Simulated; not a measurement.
# CrO₂: how its magnetic order melts

CrO₂ in the tetragonal space group P4₂/mnm; a = 4.421 Å and c = 2.917 Å. Exchange couplings were computed with PBEsol+U (a plane-wave cutoff of 420 eV and 8 × 8 × 10 k-points), with U = 3.5 eV on Cr d, in the ferromagnetic state. A classical Heisenberg model with these couplings (pairs out to 6.3 Å, 720 spins in a periodic cell) was then sampled by Monte Carlo. The order parameter is 1 when all spins follow the pattern of the state that the couplings come from.

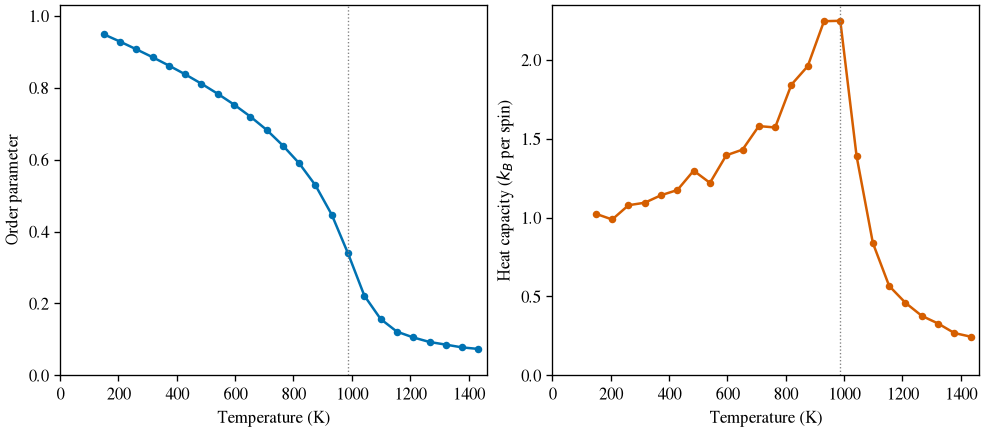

The heat capacity is highest at 987 K, and the order parameter falls through one half at 895 K. Mean-field theory with the same couplings gives 1247 K, 26 % more: it leaves out fluctuations, and the small cell moves the peak down by a few per cent too. Above the transition the order parameter doesn't drop to zero, because the cell holds only 720 spins. The measured Curie temperature is about 393 K (arXiv:cond-mat/0701671); the peak computed here lies 151 % above it.

The run (SCF, exchange couplings and bands, from a saved state, PBEsol+U, spin-polarised, CrO2, 6 atoms, k-mesh 8×8×10, cutoff 420 eV) took 31 min on 4 threads of Arm Neoverse V1, shared host. The earlier runs whose files it reads are not counted.
